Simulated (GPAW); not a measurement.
# P K-edge XANES of SnP (I4mm)

What does one-electron theory with a core hole give for the P K edge of SnP (I4mm)?

Method: X-ray absorption from dipole matrix elements to empty bands, plane-wave PAW LDA, in GPAW 26.7.0.

### Step 1. Set-up

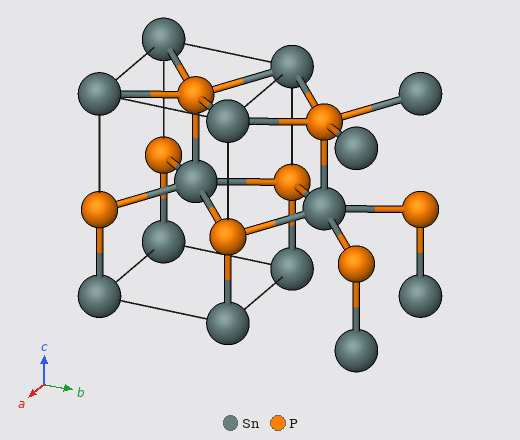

Start, viewed from a free direction; tin teal, phosphorus orange. 1×2×1 cells are drawn. This picture shows the conventional cell, with its axes. Some periodic images of atoms are drawn too.

### Step 2. The field without a hole

A plain self-consistent run shows whether there is a gap, which decides the set-up of the core-hole run.

The input, scf.py:

```python
import numpy as np
from ase import Atoms
from ase.parallel import parprint, paropen
from gpaw import GPAW, PW, FermiDirac, Mixer, MixerDif, setup_paths
from gpaw.test import gen
setup_paths.insert(0, '.')
gen('P', name='nch1s', xcname='LDA', corehole=(1, 0, 0), write_xml=True)
from gpaw.mpi import world
world.barrier()

atoms = Atoms('SnP',
    cell=[[-1.9155, 1.9155, 2.9815],
     [1.9155, -1.9155, 2.9815],
     [1.9155, 1.9155, -2.9815]],
    scaled_positions=[[0, 0, 0],
     [0.428, 0.428, 0]],
    pbc=True)
atoms.calc = calc = GPAW(legacy_gpaw=True, mode=PW(430), xc='LDA', setups={1: 'nch1s'},
    kpts={'size': (9, 9, 9), 'gamma': True}, occupations=FermiDirac(0.05),
    charge=0, mixer=Mixer(0.1, 5, 50), maxiter=150,
    convergence={'density': 0.0001}, txt='scf.txt')
energy = atoms.get_potential_energy() + calc.get_reference_energy()
ef = calc.get_fermi_level()
out = dict(energy=energy, fermi=ef, forces=atoms.get_forces().tolist())
parprint(f'all-electron energy {energy:.4f} eV, Fermi level {ef:.4f} eV')
ev = np.array([[calc.get_eigenvalues(k, s) for k in range(len(calc.get_ibz_k_points()))] for s in range(calc.get_number_of_spins())])
out['homo'], out['lumo'], out['counts'] = ev[ev < ef].max(), ev[ev > ef].min(), sorted(set((ev < ef).sum((0, 2)).tolist()))
out['filled'] = (ev[:, 0] < ef).sum(1).tolist()
import json
with paropen('out.json', 'w') as f:
    json.dump(out, f)
```

Run with:

```
> OMP_NUM_THREADS=1 mpirun -n 4 gpaw python scf.py
```

Numbers of over 12 decimals in the logs are rounded to 6 here.

What it wrote:

```text
Input parameters:
  convergence: {density: 0.0001}
  kpts: {gamma: True,
         size: (9, 9, 9)}
  maxiter: 150
  mixer: {backend: pulay,
          beta: 0.1,
          method: separate,
          nmaxold: 5,
          weight: 50}
  mode: {ecut: 430.0,
         name: pw}
  occupations: {fixmagmom: False,
                name: fermi-dirac,
                width: 0.05}
  setups: {1: nch1s}

Initialize ...

[... PAW data sets ...]

Reference energy: -177138.192621  # eV

Spin-paired calculation

[... convergence settings ...]
Symmetries present (total): 8
  [... symmetry matrices ...]

729 k-points: 9 x 9 x 9 Monkhorst-Pack grid
75 k-points in the irreducible part of the Brillouin zone
       k-points in crystal coordinates                weights
   0:     0.00000000    0.00000000    0.00000000          1/729
   1:     0.11111111   -0.11111111    0.00000000          4/729
   2:     0.11111111   -0.11111111    0.11111111          4/729
   3:     0.11111111    0.00000000    0.00000000          8/729
   4:     0.11111111    0.11111111   -0.11111111          2/729
   5:     0.22222222   -0.22222222    0.00000000          4/729
   6:     0.22222222   -0.22222222    0.11111111          8/729
   7:     0.22222222   -0.22222222    0.22222222          4/729
   8:     0.22222222   -0.11111111    0.00000000         16/729
   9:     0.22222222   -0.11111111    0.11111111          8/729
          ...
  74:     0.44444444    0.44444444    0.44444444          8/729

Wave functions: Plane wave expansion
  Cutoff energy: 430.000 eV
  Number of coefficients (min, max): 866, 903
  Pulay-stress correction: 0.000000 eV/Ang^3 (de/decut=0.000000)
  Using FFTW library
  Wavefunction extrapolation:
    Improved wavefunction reuse through dual PAW basis

Occupation numbers: Fermi-Dirac:
  width: 0.0500  # eV

Eigensolver
   Davidson(niter=2)

Densities:
  Coarse grid: 20*20*20 grid
  Fine grid: 40*40*40 grid
  Total Charge: 0.000000

Density mixing:
  Method: separate
  Backend: pulay
  Linear mixing parameter: 0.1
  old densities: 5
  Width of damping distribution: 1.1
  Damping of long wavelength oscillations: 50

[... Hamiltonian set-up ...]
Number of atoms: 2
Number of atomic orbitals: 13
Number of bands in calculation: 13
Number of valence electrons: 19
Bands to converge: occupied

... initialized

Initializing position-dependent things.

Density initialized from atomic densities
Creating initial wave functions:
  13 bands from LCAO basis set

       P

       Sn

Atomic positions and initial magnetic moments

Positions:
   0 Sn     0.000000    0.000000    0.000000    ( 0.0000,  0.0000,  0.0000)
   1 P      0.000000   -0.000000    2.552164    ( 0.0000,  0.0000,  0.0000)

Unit cell:
           periodic     x           y           z      points  spacing
  1. axis:    yes   -1.915500    1.915500    2.981500    20     0.1612
  2. axis:    yes    1.915500   -1.915500    2.981500    20     0.1612
  3. axis:    yes    1.915500    1.915500   -2.981500    20     0.1354

  Lengths:   4.028352   4.028352   4.028352
  Angles:  123.215583 123.215583  84.515206

Effective grid spacing dv^(1/3) = 0.1762

iter:   1   -10.927876
iter:   2   -10.874578   -1.38  -1.27
iter:   3   -10.771523   -1.96  -1.35
iter:   4   -10.768804   -3.23  -1.70
iter:   5   -10.765889c  -3.48  -1.85
iter:   6   -10.765586c  -4.43  -2.68
iter:   7   -10.765518c  -4.96  -2.89
iter:   8   -10.765470c  -5.05  -3.08
iter:   9   -10.765460c  -6.47  -3.38
iter:  10   -10.765470c  -6.24  -3.43
iter:  11   -10.765479c  -6.52  -3.46
iter:  12   -10.765458c  -5.93  -3.37
iter:  13   -10.765457c  -6.51  -3.91
iter:  14   -10.765457c  -7.74c -4.14c

Converged after 14 iterations.

Dipole moment: (0.000000, -0.000000, -0.426655) |e|*Ang

Energy contributions relative to reference atoms: (reference = -177138.192621)

Kinetic:        +11.942576
Potential:      -10.925431
External:        +0.000000
XC:             -11.780860
Entropy (-ST):   -0.006373
Local:           +0.001444
SIC:             +0.000000
--------------------------
Free energy:    -10.768644
Extrapolated:   -10.765457

Showing only first 2 kpts
 Kpt  Band  Eigenvalues  Occupancy
  0     7      5.64984    2.00000
  0     8      5.64984    2.00000
  0     9      5.99748    2.00000
  0    10     11.18859    0.00000

  1     7      5.24205    2.00000
  1     8      5.60401    2.00000
  1     9      7.63094    0.00041
  1    10     10.63024    0.00000

Fermi level: 7.20604

No gap
No difference between direct/indirect transitions

Forces in eV/Ang:
  0 Sn    0.00000    0.00000   -0.23450
  1 P     0.00000   -0.00000    0.24562
Scalar-relativistic atomic LDA calculation for P (Phosphorus, Z=15)
Core hole in 1s state (1s occupation: 2.0)
450 radial gridpoints.
|------------------------------------------------|
|------------------------------------------------|
[... the atom generator's iteration count ...]

Energy contributions:
-------------------------
Kinetic:     +341.479749
XC:           -21.839194
Potential:   -660.402537
-------------------------
Total:       -340.761981

state      eigenvalue         ekin         rmax
-----------------------------------------------
1s^2.0 :   -76.281580   106.327718        0.068
2s^2.0 :    -6.362337    15.621703        0.420
2p^6.0 :    -4.575935    14.804944        0.354
3s^2.0 :    -0.515028     2.181743        1.565
3p^3.0 :    -0.205646     1.462587        1.827
-----------------------------------------------
(units: Bohr and Hartree)

Generating PAW setup
Kinetic energy of the core from tauc = 333.550059
Cutoffs:
rc(s)=1.800
rc(p)=1.800
rc(d)=1.800
rc(vbar)=1.620
rc(comp)=1.800
rc(nct)=1.800

Kinetic energy of the core states: 332.728503
Charge: 0.0
Core electrons: 10.0
Valence electrons: 5.0
Pseudo-core charge: 0.181656
Shape function alpha=3.086
Pseudo-electron charge 5.454854
state    eigenvalue         norm
--------------------------------
3s(2) :    -0.515028     1.126397
*s    :     0.484972
3p(3) :    -0.205646     1.006802
*p    :     0.794354
*d    :     0.000000
--------------------------------

Diagonalizing with gridspacing h=0.050

state   all-electron     PAW
-------------------------------
3s:      -0.515028    -0.515337
3p:      -0.205646    -0.205904
*d:                    0.038554
*f:                    0.072541
-------------------------------
all-electron energy -177148.9581 eV, Fermi level 7.2060 eV
```

Wall time 5 s (4 MPI ranks of Arm Neoverse V2, shared host); peak memory 0.17 GiB.

The mesh shows no gap, so the system is treated as a metal and the core electron is put at the Fermi level (neutral cell).

### Step 3. Spectrum without a core hole, P atom 2

Without a hole the spectrum is the empty density of states of the right symmetry on the absorber, weighted by matrix elements. It needs only the small cell and serves as the baseline. The data set with a hole of occupation 0 only carries the core orbital.

The absorber has 1 Sn at 2.55 Å and 4 Sn at 2.74 Å (distorted square pyramidal, site symmetry 4mm).

The input, xas.py:

```python
import numpy as np
from ase import Atoms
from ase.parallel import parprint, paropen
from gpaw import GPAW, PW, FermiDirac, Mixer, MixerDif, setup_paths
from gpaw.test import gen
setup_paths.insert(0, '.')
gen('P', name='nch1s', xcname='LDA', corehole=(1, 0, 0), write_xml=True)
from gpaw.mpi import world
world.barrier()

atoms = Atoms('SnP',
    cell=[[-1.9155, 1.9155, 2.9815],
     [1.9155, -1.9155, 2.9815],
     [1.9155, 1.9155, -2.9815]],
    scaled_positions=[[0, 0, 0],
     [0.428, 0.428, 0]],
    pbc=True)
atoms.calc = calc = GPAW(legacy_gpaw=True, mode=PW(430), xc='LDA', setups={1: 'nch1s'},
    kpts={'size': (12, 12, 12), 'gamma': True}, occupations=FermiDirac(0.1),
    charge=0, mixer=Mixer(0.1, 5, 50), maxiter=150,
    convergence={'density': 0.0001}, txt='scf.txt')
energy = atoms.get_potential_energy() + calc.get_reference_energy()
ef = calc.get_fermi_level()
out = dict(energy=energy, fermi=ef, forces=atoms.get_forces().tolist())
parprint(f'all-electron energy {energy:.4f} eV, Fermi level {ef:.4f} eV')
ev = np.array([[calc.get_eigenvalues(k, s) for k in range(len(calc.get_ibz_k_points()))] for s in range(calc.get_number_of_spins())])
out['homo'], out['lumo'], out['counts'] = ev[ev < ef].max(), ev[ev > ef].min(), sorted(set((ev < ef).sum((0, 2)).tolist()))
out['filled'] = (ev[:, 0] < ef).sum(1).tolist()

from ase.units import Ha
from gpaw.xas import dipole_matrix_elements
nb = int(calc.get_number_of_electrons() / 2) + 29
top = nb
nscf = calc.fixed_density(kpts={'size': (11, 11, 11), 'gamma': True},
    convergence={'eigenstates': 1.0}, txt='nscf.txt')
nscf.diagonalize_full_hamiltonian(nbands=nb)
cell = atoms.cell.array
ops = [cell.T @ U.T @ np.linalg.inv(cell.T) for U in nscf.wfs.kd.symmetry.op_scc]
E = np.arange(-25, 34, 0.1)
fwhm = np.interp(E, [4, 25], [0.9, 3.5])
Y, X, zero, highest = 0, 0, 1e9, 1e9
for spin in range(nscf.get_number_of_spins()):
    wfs = nscf.wfs
    A = dipole_matrix_elements(wfs.setups[1])
    eps = np.zeros((wfs.kd.nibzkpts, nb))
    d = np.zeros((3, A.shape[1], wfs.kd.nibzkpts, nb), complex)
    for kpt in wfs.kpt_u:
        if kpt.s == spin and 1 in kpt.P_ani:
            eps[kpt.k] = kpt.eps_n * Ha
            d[:, :, kpt.k] = (kpt.weight * wfs.nspins / 2) ** 0.5 * np.inner(A, kpt.P_ani[1])
    world.sum(eps)
    world.sum(d)
    T = np.einsum('amkn,bmkn->abkn', d, d.conj()).real
    T = sum(np.einsum('ai,ijkn,bj->abkn', R, T, R) for R in ops) / len(ops)
    empty = eps > ef
    zero, highest = min(zero, eps[empty].min()), min(highest, eps[:, top - 1].min())
    lines = [(eps, T, empty)] if spin == 0 else lines + [(eps, T, empty)]
for eps, T, empty in lines:
    f = np.einsum('aakn->akn', T).reshape(3, -1)
    x = eps.ravel() - zero
    w = np.interp(x, E, fwhm) / 2.35482
    g = np.exp(-0.5 * ((E[:, None] - x) / w) ** 2) / (w * (2 * np.pi) ** 0.5)
    Y = Y + (f * empty.ravel()) @ g.T
    X = X + (f * ~empty.ravel()) @ g.T
out.update(E=E.round(2).tolist(), xas=Y.tolist(), xes=X.tolist(), zero=zero, valid=highest - zero, nk=len(eps), nb=nb)
for i in range(0, len(E), 10):
    parprint(f'{E[i]:7.2f}', *(f'{v:10.3e}' for v in Y[:, i]))
import json
with paropen('out.json', 'w') as f:
    json.dump(out, f)
```

Run with:

```
> OMP_NUM_THREADS=1 mpirun -n 4 gpaw python xas.py
```

What it wrote:

```text
Input parameters:
  convergence: {density: 0.0001}
  kpts: {gamma: True,
         size: (12, 12, 12)}
  maxiter: 150
  mixer: {backend: pulay,
          beta: 0.1,
          method: separate,
          nmaxold: 5,
          weight: 50}
  mode: {ecut: 430.0,
         name: pw}
  occupations: {fixmagmom: False,
                name: fermi-dirac,
                width: 0.1}
  setups: {1: nch1s}

Initialize ...

[...]
*p    :     0.794354
*d    :     0.000000
--------------------------------

Diagonalizing with gridspacing h=0.050

state   all-electron     PAW
-------------------------------
3s:      -0.515028    -0.515337
3p:      -0.205646    -0.205904
*d:                    0.038554
*f:                    0.072541
-------------------------------
all-electron energy -177148.9666 eV, Fermi level 7.0692 eV
[...]
32.00  4.193e-06  4.193e-06  4.477e-06
  33.00  4.101e-06  4.101e-06  4.160e-06
[key lines of the parts left out:]
Converged after 15 iterations.
Dipole moment: (-0.000000, -0.000000, -0.428599) |e|*Ang
Free energy:    -10.782455
Fermi level: 7.06924
```

Elapsed: 66 s, on 4 MPI ranks; peak memory 0.29 GiB; 4.4 min of CPU time.

The P K spectrum, P atom 2, no core hole (energy from the lowest empty level; intensity scaled to a mean of 1 over the first 20 eV; polarised curves are means over the symmetry-equivalent atoms):

```csv
E (eV),isotropic,ε ⊥ c,ε ∥ c
-2.0,0.00,0.00,0.00
-0.5,0.06,0.07,0.05
1.0,1.16,1.53,0.43
2.5,1.02,0.81,1.46
4.0,1.82,1.87,1.71
5.5,1.87,1.87,1.86
7.0,1.36,1.45,1.18
8.5,0.86,1.03,0.52
10.0,0.55,0.57,0.50
11.5,0.67,0.47,1.06
13.0,0.81,0.71,1.00
14.5,0.78,0.75,0.82
16.0,0.81,0.77,0.88
17.5,0.77,0.76,0.80
19.0,0.73,0.72,0.76
20.5,0.71,0.72,0.70
22.0,0.77,0.82,0.66
23.5,0.88,0.98,0.70
25.0,1.01,1.10,0.83
26.5,1.02,1.07,0.91
28.0,0.89,0.90,0.87
29.5,0.82,0.79,0.87
31.0,0.90,0.87,0.96
```

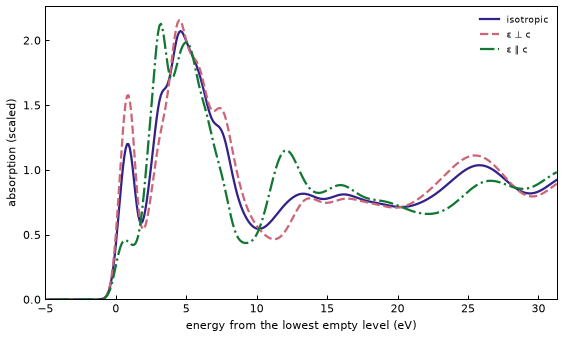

The P K edge, P atom 2, no core hole: main maxima at 0.8, 4.6 and 13.3 eV.

Main maxima below 24 eV (height): 0.8 eV (1.20), 4.6 eV (2.07) and 13.3 eV (0.82). A K edge sees empty p states on the absorber.

The same matrix elements for filled bands give the P K emission of P atom 2 (ground-state approximation; energy from the lowest empty level, largest value 1):

```csv
E (eV),emission
-24.0,0.00
-22.5,0.00
-21.0,0.00
-19.5,0.00
-18.0,0.00
-16.5,0.00
-15.0,0.00
-13.5,0.00
-12.0,0.01
-10.5,0.01
-9.0,0.01
-7.5,0.18
-6.0,0.12
-4.5,0.41
-3.0,0.84
-1.5,0.93
0.0,0.15
1.5,0.00
3.0,0.00
```

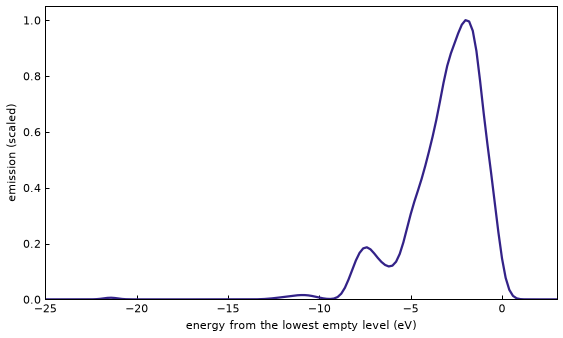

X-ray emission from the filled bands.

Emission maxima: -7.4 eV (0.19) and -2.0 eV (1.00).

### Step 4. Reference energy of the supercell

The photon energy needs a difference of total energies, so the cell and mesh of the coming hole run are first run without a hole.

scf.py, as its differences from that of step 2:

```diff
@@ -10,11 +10,21 @@
 
-atoms = Atoms('SnP',
-    cell=[[-1.9155, 1.9155, 2.9815],
-     [1.9155, -1.9155, 2.9815],
-     [1.9155, 1.9155, -2.9815]],
+atoms = Atoms('Sn6P6',
+    cell=[[-1.9155, -5.7465, 2.9815],
+     [-1.9155, 5.7465, 2.9815],
+     [-3.831, 0, -5.963]],
     scaled_positions=[[0, 0, 0],
-     [0.428, 0.428, 0]],
+     [0.66666667, 0.33333333, 0],
+     [0.33333333, 0.66666667, 0],
+     [0.5, 0.5, 0.5],
+     [0.16666667, 0.83333333, 0.5],
+     [0.83333333, 0.16666667, 0.5],
+     [0.214, 0.214, 0.786],
+     [0.88066667, 0.54733333, 0.786],
+     [0.54733333, 0.88066667, 0.786],
+     [0.714, 0.714, 0.286],
+     [0.38066667, 0.04733333, 0.286],
+     [0.04733333, 0.38066667, 0.286]],
     pbc=True)
-atoms.calc = calc = GPAW(legacy_gpaw=True, mode=PW(430), xc='LDA', setups={1: 'nch1s'},
-    kpts={'size': (9, 9, 9), 'gamma': True}, occupations=FermiDirac(0.05),
+atoms.calc = calc = GPAW(legacy_gpaw=True, mode=PW(430), xc='LDA', setups={6: 'nch1s'},
+    kpts={'size': (5, 5, 4), 'gamma': True}, occupations=FermiDirac(0.1),
     charge=0, mixer=Mixer(0.1, 5, 50), maxiter=150,
```

Run with:

```
> OMP_NUM_THREADS=1 mpirun -n 4 gpaw python scf.py
```

What it wrote:

```text
Input parameters:
  convergence: {density: 0.0001}
  kpts: {gamma: True,
         size: (5, 5, 4)}
  maxiter: 150
  mixer: {backend: pulay,
          beta: 0.1,
          method: separate,
          nmaxold: 5,
          weight: 50}
  mode: {ecut: 430.0,
         name: pw}
  occupations: {fixmagmom: False,
                name: fermi-dirac,
                width: 0.1}
  setups: {6: nch1s}

Initialize ...

[...]
3s(2) :    -0.515028     1.126397
*s    :     0.484972
3p(3) :    -0.205646     1.006802
*p    :     0.794354
*d    :     0.000000
--------------------------------

Diagonalizing with gridspacing h=0.050

state   all-electron     PAW
-------------------------------
3s:      -0.515028    -0.515337
3p:      -0.205646    -0.205904
*d:                    0.038554
*f:                    0.072541
-------------------------------
all-electron energy -1062893.7604 eV, Fermi level 7.0760 eV
[key lines of the parts left out:]
Converged after 14 iterations.
Dipole moment: (1.529936, 0.000000, -4.955106) |e|*Ang
Free energy:    -64.662985
Fermi level: 7.07597
```

The job ended after 86 s (4 MPI ranks; peak memory 0.34 GiB).

Reference energy: -1062893.760 eV with the cores included.

(Part 1 of 3 ends here.)

[Banner, clock and machine lines of the logs are left out without a mark of their own.]

[Logs are printed without paths, hosts, clocks, repeated set-up lines and the standing remarks that a program may print on its own settings, such as how far it seeks lower states.]

[Hosts, paths, dates, database ids (printed as entryN), source tags and the programs' standing remarks are cut or masked in the printed files.]

[Lists of maxima count a maximum above −3 eV only where it reaches 4 % of the highest in the window and stands out from its surroundings by 2 % of it (1.5 % where it reaches 55 %); shoulders and weaker maxima are passed over, and of the rest the first, up to two pre-edge ones and the few strongest are named.]
